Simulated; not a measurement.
## PbO2 (model structure): what the settings do to the optical spectrum

Settings are changed, step by step, from a base run on PbO2 (model structure). The cell was made here by substitution or stacking, whether or not such a phase is known.

Calculated with an electronic-structure code; DFT, PBE, plane-wave PAW, default files, scalar-relativistic, independent-particle optical response without local fields.

## 1. Set-up

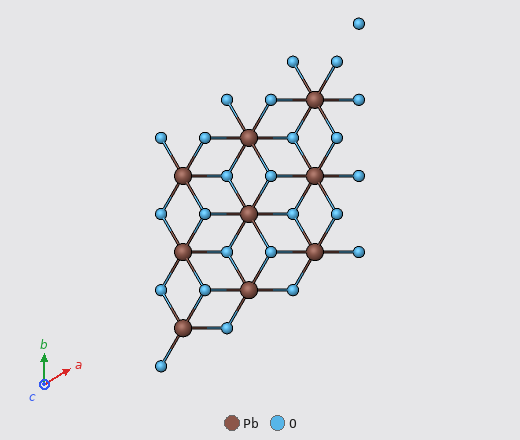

The cell as given, from above (lead brown, oxygen blue). 3×3×1 cells are drawn. Bonds to atoms that aren't drawn are left out. Some periodic images of atoms are drawn too.

The cell holds 3 atoms: 1 Pb and 2 O. Cell: a = 3.309 Å, b = 3.309 Å, c = 27.956 Å, α = 90.0°, β = 90.0°, γ = 60.0°. All Sn replaced by Pb in a single layer of SnO2. Vacuum lies along c. The height across the vacuum is the one that the program set for its solve, not the one typed.

## 2. Relaxation

Spectra hang on bond lengths, so the cell is first brought to its minimum.

This step: DFT, PBE, plane-wave PAW, default files, scalar-relativistic, relaxation.

Contents of input.yaml:

```yaml
crystal:
  lattice:
    - [3.30937203, 0.0, 0.0]
    - [1.65468602, 2.86600025, 0.0]
    - [0.0, 0.0, 18.03074667]
  atoms:
    - { symbol: Pb, position: [0.33333333, 0.33333333, 0.5] }
    - { symbol: O, position: [0.0, 0.0, 0.44237743] }
    - { symbol: O, position: [0.66666667, 0.66666667, 0.55762257] }
  periodic: [true, true, false]
kpoints:
  mp_grid: { grid: [9, 9, 1] }
scf:
  occupations: { method: fermi_dirac, width: 0.05 }
hamiltonian:
  xc: pbe
  pseudopotentials: { kind: paw }
output:
  forces: true
  stress: true
relax:
  f_tol: 0.02
  max_steps: 50
  cell: {}
```

Launch:

```console
dft run input.yaml --threads 4 --pin off --max-ram 8192MiB --backend cpu --events-out ev --progress --plain --runs-dir out
```

Numbers of over 12 decimals in the logs are rounded to 6 here.

The program printed:

```text
[...]
F+E_penalty+E_count = -13038.43638693 eV   max|allowed force component| = 4.333e-4 eV/Å   (the final SCF, on the basis selected at the relaxed cell)
  cell:  # Å, volume = 282.0617 Å³
    - [3.413264, -2.9773757958471755e-9, 0]
    - [1.706632, 2.955973, 0]
    - [0, 0, 27.955912]
  atoms:
    - { symbol: Pb, position: [0.333333, 0.333333, 0.322485] }
    - { symbol: O, position: [0, 0, 0.284500] }
    - { symbol: O, position: [0.666667, 0.666667, 0.360471] }
[key lines of the parts left out:]
SCF converged after 5 iterations
Free energy (F): -13038.436387 eV
Fermi energy:    -7.360127 eV
P = ½ c Tr σ = 0.0257 N/m
```

It took 8.5 s on 4 threads of Intel Xeon Platinum 8488C (Sapphire Rapids), shared host; peak memory 0.6 GiB.

With the open boundary the program solves in a cell lengthened to 28.0 Å along the normal; volumes below are of that cell.

Relaxation path:

```tsv
step	energy less that of the first step (eV)	largest force component (eV/Å)	volume (Å³)
1	0.0000	0.8318	265.15
2	-0.1234	0.0344	279.37
3	-0.1233	0.0231	281.22
4	-0.1234	0.0027	281.12
5*	-0.1357	0.0016	281.12
6	-0.1354	0.0004	282.06
7*	-0.1359	0.0004	282.06
```

Relaxation steps marked * repeat the geometry before them on a plane-wave basis chosen anew for their cell, so energy and pressure can jump there.

The run keeps the 12 symmetry operations that it works with, so distortions that break them were not tested.

```tsv
cell as run	before	after	change
a (Å)	3.309	3.413	+3.1 %
b (Å)	3.309	3.413	+3.1 %
```

The atoms that moved most (Å, along periodic axes as changes of fractional coordinates times the final cell, across vacuum about the mean position):

```tsv
atom	dx	dy	dz	length
O3	0.000	0.000	0.023	0.023
O2	0.000	0.000	-0.023	0.023
```

The relaxed structure:

```xyz
3
Lattice="3.4133 0.0000 0.0000 1.7066 2.9560 0.0000 0.0000 0.0000 27.9559" Properties=species:S:1:pos:R:3
Pb    1.7066    0.9853    9.0154
O     0.0000    0.0000    7.9534
O     3.4133    1.9706   10.0773
```

The relaxation ends with a largest force component of 4.3e-4 eV/Å.

## 3. Spectrum

The spectrum is a sum over vertical transitions between filled and empty bands at the fixed density, so many empty bands are needed.

This step: DFT, PBE, plane-wave PAW, default files, scalar-relativistic, independent-particle optical response without local fields.

Contents of input.yaml:

```yaml
crystal:
  lattice:
    - [3.4132639558, -3.0e-09, 0.0]
    - [1.7066319805, 2.9559732941, 0.0]
    - [0.0, 0.0, 17.12]
  atoms:
    - { symbol: Pb, position: [0.3333333333, 0.3333333333, 0.5] }
    - { symbol: O, position: [0.0, 0.0, 0.4379714786] }
    - { symbol: O, position: [0.6666666667, 0.6666666667, 0.5620285214] }
kpoints:
  mp_grid: { grid: [9, 9, 1] }
scf:
  occupations: { method: fixed }
hamiltonian:
  xc: pbe
  pseudopotentials: { kind: paw }
output:
  optics:
    e_range: [0, 10]
    de: 0.05
    sigma: 0.1
    nscf_kmesh: { grid: [18, 18, 1] }
    bands: { spectra_wanted_up_to: 10 }
```

The program printed:

```text
[...]
Crystal: 3 atoms, lattice volume = 172.733 Å³
Basis set: ecut = 420 eV, 3381 PW (Γ)
Bands: 17, of which v1, the nominal top of the filled ones, is band 13 counted from 1 (12 counted from 0)
[...]
k-points: 12 of 81
[...]
SCF 1 converged in 9 iterations: F = -13038.436450 eV  dr2 = 1.36e-12
[...]
SCF converged after 9 iterations
Free energy (F): -13038.436450 eV
[...]
Fermi energy:    -4.210706 eV
[...]
(head of the table of spectra)
# eps_inf(xx yy zz) = 2.603700 2.603700 2.090568
# eps_inf_bands = all
# eps_inf_summed_bands(xx yy zz) = 2.495630 2.495630 1.973104
# eps_inf_completed(xx yy zz) = 2.603700 2.603700 2.090568
# k_sum = mesh_cells
# eps2_relative_error = 0.0011
# eps_inf_relative_error = 0.0041
# f_sum_n_eff(xx yy zz) = 9.300614 9.300614 8.586458 of n_electrons = 26.000000
# f_sum_n_eff_momentum_only(xx yy zz) = 8.296085 8.296085 7.400180
# n_bands = 27
# n_bands_set_by = photon_energy
# valid_up_to_ev = 14.550407
# evaluated_top_ev = 36.050000
# all_electron_strengths = true
# band_completion = completed
# lanczos_steps = 11
# wanted_up_to_ev = 10.000000
# change_inside_cells = 0.0012 (estimated)
```

Run time: 8.6 s. Hardware: 4 threads; peak memory 0.79 GiB; 32 s of CPU time.

This step gave:

| Property | Result |
| --- | --- |
| static polarisability along x | 2.185 Å |
| onset (0.5 % absorbance, or the direct gap if higher) | 2.132 eV |
| strongest absorbance peak | 6.833 eV |
| peak absorbance | 20.78 % |
| least direct gap on the mesh | 1.626 eV |
| bands summed | 27 |
| spectra valid up to | 14.55 eV |
| program's estimate of the k-sum error in Im epsilon | 0.11 % |
| electrons in the f-sum | 9.301 |

The absorbance of the free sheet, E ∥ x or y has structure finer than the step of the table below, so its rows give means over 0.5 eV, whole bins alone (the curve runs from 0 to 10 eV). Peaks (eV: height): 5.75: 13.3, 6.85: 20.7.

Absorbance of the free sheet, E ∥ x or y against photon energy; means over each step:

```tsv
photon energy (eV)	absorbance of the free sheet, E ∥ x or y (%)
1.0	0
1.5	0.0332
2.0	0.388
2.5	2.85
3.0	4.13
3.5	3.89
4.0	3.61
4.5	4.16
5.0	4.42
5.5	8.41
6.0	10.4
6.5	11.0
7.0	14.1
7.5	5.01
8.0	3.21
8.5	3.22
9.0	3.04
9.5	2.53
```

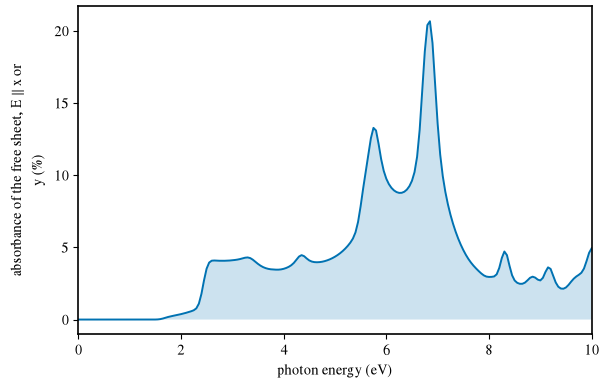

Absorbance of the free sheet, E ∥ x or y, plotted against photon energy.

## 4. Functional r2SCAN

r2SCAN is a meta-GGA; through the kinetic-energy density it tends to open gaps somewhat over a GGA.

This step: DFT, r2SCAN, plane-wave PAW, default files, scalar-relativistic, independent-particle optical response without local fields.

Edit input.yaml of step 3 so:

```diff
@@ -14,3 +14,3 @@
 hamiltonian:
-  xc: pbe
+  xc: r2scan
   pseudopotentials: { kind: paw }
```

The program printed:

```text
[...]
Crystal: 3 atoms, lattice volume = 172.733 Å³
Basis set: ecut = 500 eV, 4395 PW (Γ), exchange–correlation on 100×100×500 points (64 copies of the dense FFT grid, shifted against one another)
Bands: 17, of which v1, the nominal top of the filled ones, is band 13 counted from 1 (12 counted from 0)
[...]
k-points: 12 of 81
[...]
SCF 1 converged in 10 iterations: F = -13055.176652 eV  dr2 = 6.53e-12
[...]
SCF converged after 10 iterations
Free energy (F): -13055.176652 eV
[...]
Fermi energy:    -4.614866 eV
[...]
(head of the table of spectra)
# eps_inf(xx yy zz) = 2.424486 2.424486 1.955160
# eps_inf_bands = all
# eps_inf_summed_bands(xx yy zz) = 2.314907 2.314907 1.834009
# eps_inf_completed(xx yy zz) = 2.424486 2.424486 1.955160
# k_sum = mesh_cells
# eps2_relative_error = 0.0012
# eps_inf_relative_error = 0.0041
# f_sum_n_eff(xx yy zz) = 9.297276 9.297276 8.439892 of n_electrons = 26.000000
# f_sum_n_eff_momentum_only(xx yy zz) = 7.651185 7.651185 6.642227
# n_bands = 26
# n_bands_set_by = photon_energy
# valid_up_to_ev = 14.568314
# evaluated_top_ev = 37.400000
# all_electron_strengths = true
# band_completion = completed
# lanczos_steps = 12
# wanted_up_to_ev = 10.000000
# change_inside_cells = 0.0011 (estimated)
```

Run time: 20 s. Hardware: 4 threads; peak memory 1.1 GiB.

This step gave:

| Property | Result |
| --- | --- |
| static polarisability along x | 1.941 Å |
| onset (0.5 % absorbance, or the direct gap if higher) | 2.400 eV |
| strongest absorbance peak | 7.524 eV |
| peak absorbance | 18.03 % |
| least direct gap on the mesh | 1.852 eV |
| bands summed | 26 |
| spectra valid up to | 14.57 eV |
| program's estimate of the k-sum error in Im epsilon | 0.12 % |
| electrons in the f-sum | 9.297 |

The absorbance of the free sheet has structure finer than the step of the table below, so its rows give means over 0.5 eV, whole bins alone (the curve runs from 0 to 10 eV). Peaks (eV: height): base run 5.75: 13.3, 6.85: 20.7; functional r2SCAN 6.20: 13.1, 7.15: 13.9, 7.50: 17.7.

The runs together. The absorbance of the free sheet by photon energy; means over each step:

```tsv
photon energy (eV)	base run (%)	functional r2SCAN (%)
1.0	0	0
1.5	0.0332	2.7e-4
2.0	0.388	0.178
2.5	2.85	1.07
3.0	4.13	4.00
3.5	3.89	4.14
4.0	3.61	3.73
4.5	4.16	3.80
5.0	4.42	4.18
5.5	8.41	4.79
6.0	10.4	9.19
6.5	11.0	9.49
7.0	14.1	10.7
7.5	5.01	12.7
8.0	3.21	6.46
8.5	3.22	3.38
9.0	3.04	3.59
9.5	2.53	3.05
```

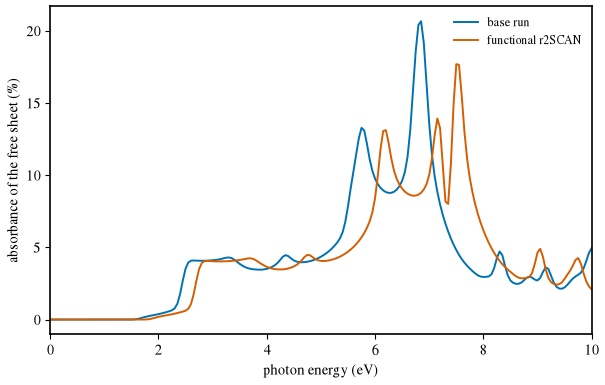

Absorbance of the free sheet against photon energy.

The static polarisability goes from 2.18 to 1.94 Å, the least direct gap goes from 1.63 to 1.85 eV, the onset goes from 2.13 to 2.40 eV and the strongest peak goes from 6.83 to 7.52 eV, at 2.3 times the base run's time.

## 5. Results

- static polarisability along x: 2.18 Å
- onset (0.5 % absorbance, or the direct gap if higher): 2.13 eV
- strongest absorbance peak: 6.83 eV
- peak absorbance: 20.8 %

In words: The static polarisability moves in “functional r2SCAN” (-11 %). The absorbance passes 0.5 % only at 2.13 eV, 0.51 eV above the least direct gap: the lowest transitions are weak or forbidden for this polarisation, or few states take part. Excitons and phonon-assisted transitions are missing, and so are local fields; PBE gaps are as a rule too small, which pulls the onset down and the polarisability up, while the missing spin-orbit coupling works the other way with such heavy atoms. In the base run ε includes the program's bounded estimate of what the bands above those summed add. Spin-orbit coupling is left out although heavy atoms are present. In the base run the cell is 17.1 Å high, and the in-plane polarisability is (ε − 1) times that height over 4π; a run in another cell uses its own height.

[Logs are printed without paths, hosts, clocks, repeated set-up lines and the standing remarks that a program may print on its own settings, such as how far it seeks lower states.]

[Hosts, paths, dates, database ids (printed as entryN), source tags and the programs' standing remarks are cut or masked in the printed files.]
